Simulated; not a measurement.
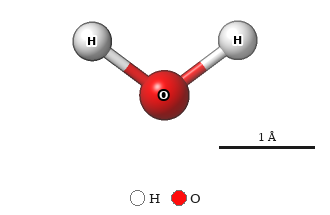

Figure 1. The structure as given in the input (ball-and-stick view, seen at a tilt). Bond lengths as drawn: H–O 0.96 to 0.97 Å.

**Geometry relaxation, with input and output: H₂O**

System: H₂O.
Method: RKS PBE0-D4/def2-TZVP.

Figures and captions count atoms from 1; the log counts them from 0 in places.

### Output
```
Functional definition: PBE0
  name "PBE0"
  cite "Adamo & Barone, J. Chem. Phys. 110, 6158 (1999) doi:10.1063/1.478522"
  cite "Perdew, Burke & Ernzerhof, Phys. Rev. Lett. 77, 3865 (1996) doi:10.1103/PhysRevLett.77.3865"
  parent pbe
  parameter a = 0.25
  parameter kappa = 0.804
  parameter beta = 0.06672455060314922
  exchange = (1 - a)*pbe_x(kappa = kappa, mu = beta*pi^2/3) + a*exact_x
  correlation = pbe_c(beta = beta)
239 factors; their error is unknown
mean field evaluation 1: about -2074.4149 eV, gradient 5.0e1 eV
mean field evaluation 2: about -2069.5596 eV, gradient 7.3e1 eV
mean field evaluation 4: about -2078.3247 eV, gradient 1.7e-1 eV
mean field evaluation 8: about -2078.3284 eV, gradient 2.5e-1 eV
mean field -2078.32841610 eV, -76.3771605501 hartree, gradient 1.8e-5 eV, S^2 0.000000; 0 other end points of the search recorded, 0 dependent functions left out
the calculation of the forces begins
reference -2078.32843013 eV, -76.3771610655 hartree; 5, 5 occupied and 38, 38 virtual orbitals, 239 factors
relax step   1: F+E_penalty+E_count = -2078.33267441 eV  Δ(F+E_penalty+E_count) = +0.000e0 eV  max|allowed force component| = 4.223e-1 eV/Å  Δτ_max = 0.0000 Å  (24 SCF iters, accepted)
these checks for a lower state are left out or cut short: starts, cluster_reference, orbital_swaps, neighbouring_geometries, increment
239 factors; their error is unknown
mean field evaluation 16: about -2078.3281 eV, gradient 6.5e-1 eV
mean field -2078.33236407 eV, -76.3773056355 hartree, gradient 1.2e-5 eV, S^2 0.000000; 0 other end points of the search recorded, 0 dependent functions left out
the calculation of the forces begins
reference -2078.33237804 eV, -76.3773061488 hartree; 5, 5 occupied and 38, 38 virtual orbitals, 239 factors
relax step   2: F+E_penalty+E_count = -2078.33661493 eV  Δ(F+E_penalty+E_count) = -3.941e-3 eV  max|allowed force component| = 1.020e-1 eV/Å  Δτ_max = 0.0090 Å  (27 SCF iters, accepted)
these checks for a lower state are left out or cut short: starts, cluster_reference, orbital_swaps, neighbouring_geometries, increment
239 factors; their error is unknown
mean field -2078.33307309 eV, -76.3773316912 hartree, gradient 1.2e-5 eV, S^2 0.000000; 0 other end points of the search recorded, 0 dependent functions left out
the calculation of the forces begins
reference -2078.33308710 eV, -76.3773322061 hartree; 5, 5 occupied and 38, 38 virtual orbitals, 239 factors
relax step   3: F+E_penalty+E_count = -2078.33732975 eV  Δ(F+E_penalty+E_count) = -7.148e-4 eV  max|allowed force component| = 1.478e-2 eV/Å  Δτ_max = 0.0061 Å  (27 SCF iters, accepted)
these checks for a lower state are left out or cut short: starts, cluster_reference, orbital_swaps, neighbouring_geometries, increment
239 factors; their error is unknown
mean field evaluation 32: about -2078.3295 eV, gradient 2.5e-1 eV
mean field -2078.33307680 eV, -76.3773318276 hartree, gradient 1.2e-5 eV, S^2 0.000000; 0 other end points of the search recorded, 0 dependent functions left out
the calculation of the forces begins
reference -2078.33309080 eV, -76.3773323422 hartree; 5, 5 occupied and 38, 38 virtual orbitals, 239 factors
relax step   4: F+E_penalty+E_count = -2078.33733262 eV  Δ(F+E_penalty+E_count) = -2.873e-6 eV  max|allowed force component| = 1.600e-4 eV/Å  Δτ_max = 0.0003 Å  (27 SCF iters, accepted)
```

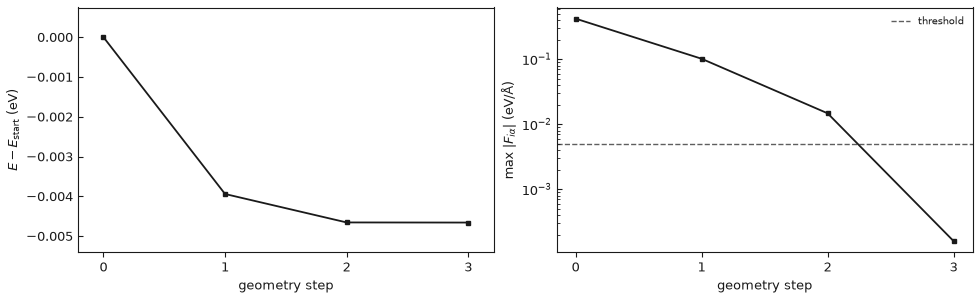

Figure 2. Progress of the relaxation, step by step (the first geometry is step 0 here and step 1 in the log). H3 moves most after the best rigid fit: 0.015 Å. By element the largest moves are H 0.015 Å, O 0.007 Å. Among the contacts that change: O2–H3 0.968 → 0.960 Å. Over 3 geometry steps the energy falls by 0.005 eV. The largest force component goes from 0.42 to 0.00016 eV/Å. (Atoms are counted from 1 in the order of the input.)

```
239 factors; their error is unknown
mean field -2078.33307680 eV, -76.3773318276 hartree, gradient 1.2e-5 eV, S^2 0.000000; 1 other end points of the search recorded, 0 dependent functions left out
the calculation of the forces begins
reference -2078.33309080 eV, -76.3773323422 hartree; 5, 5 occupied and 38, 38 virtual orbitals, 239 factors
Total energy: -2078.33734663 eV, -76.3774887409 hartree
Atom 0 at    -0.326921    -0.240722     3.392273 Å, force    -0.000103     0.000070    -0.000160 eV/Å
Atom 1 at    -0.787865     0.283953     2.734212 Å, force     0.000087    -0.000028     0.000145 eV/Å
Atom 2 at    -1.064675    -0.344280     2.063770 Å, force     0.000015    -0.000042     0.000015 eV/Å
Dipole moment:     0.067896    -0.425109    -0.004565 e Å
```

### Trajectory as extended XYZ (Å, eV, eV/Å), 4 frames, from step=1 to step=4
```
3
Properties=species:S:1:pos:R:3:forces:R:3 step=1 energy=-2078.33267
H    -0.3218   -0.2355    3.4028   -0.0651  -0.0912  -0.1412
O    -0.7855    0.2774    2.7365   -0.1437  -0.0966  -0.2810
H    -1.0721   -0.3429    2.0510    0.2088   0.1878   0.4223
3
Properties=species:S:1:pos:R:3:forces:R:3 step=2 energy=-2078.33662
H    -0.3248   -0.2380    3.3967   -0.0127  -0.0657  -0.0415
O    -0.7869    0.2797    2.7347   -0.0456   0.0679  -0.0605
H    -1.0677   -0.3427    2.0589    0.0583  -0.0022   0.1020
3
Properties=species:S:1:pos:R:3:forces:R:3 step=3 energy=-2078.33733
H    -0.3270   -0.2409    3.3922   -0.0035   0.0075  -0.0040
O    -0.7879    0.2843    2.7342    0.0028  -0.0148   0.0006
H    -1.0646   -0.3444    2.0639    0.0007   0.0073   0.0034
3
Properties=species:S:1:pos:R:3:forces:R:3 step=4 energy=-2078.33733
H    -0.3269   -0.2407    3.3923   -0.0001   0.0001  -0.0002
O    -0.7879    0.2840    2.7342    0.0001   0.0000   0.0001
H    -1.0647   -0.3443    2.0638    0.0000   0.0000   0.0000
```

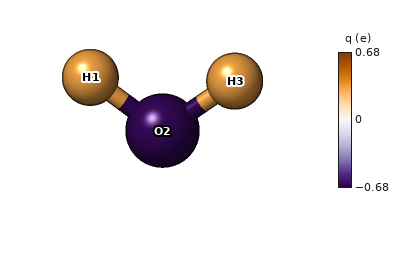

Figure 3. Mulliken charges, as the colour of each atom (ball-and-stick view, seen at a tilt; atoms are numbered from 1 in the order of the input; Mulliken charges depend strongly on the basis). By element: H +0.32 and O −0.65 e.

This output came from the following input.

### The input
```yaml
crystal:
  periodic: [false, false, false]
  atoms:
    - {symbol: H, position_ang: [-0.321827, -0.235527, 3.402753]}
    - {symbol: O, position_ang: [-0.785493, 0.277385, 2.736470]}
    - {symbol: H, position_ang: [-1.072141, -0.342907, 2.051032]}
basis:
  gaussian: {orbitals: def2-TZVP}
hamiltonian: {xc: pbe0, dispersion: d4}
relax: {f_tol: 0.005, max_steps: 200}
```

Launched with:
```bash
dft run in.yaml --threads 4 --pin off --events-out ev --progress --plain --max-ram 66560MiB --backend cpu
```

### Key numbers

```csv
quantity,value
outcome,converged
total energy,−2078.3373 eV
mean-field energy,−2078.3331 eV
dispersion energy,−0.0043 eV
SCF solution under orbital rotations,stable
largest force (length of the vector) at the end,under 0.001 eV/Å
dipole moment,2.07 D
hardware,"4 CPU threads, shared host"
wall time,0.65 s (CPU time 1.7 s)
peak memory,0.77 GiB
```

Hardware used: 4 threads of AMD EPYC 7R13. The machine was shared with other jobs. The program was a development build.
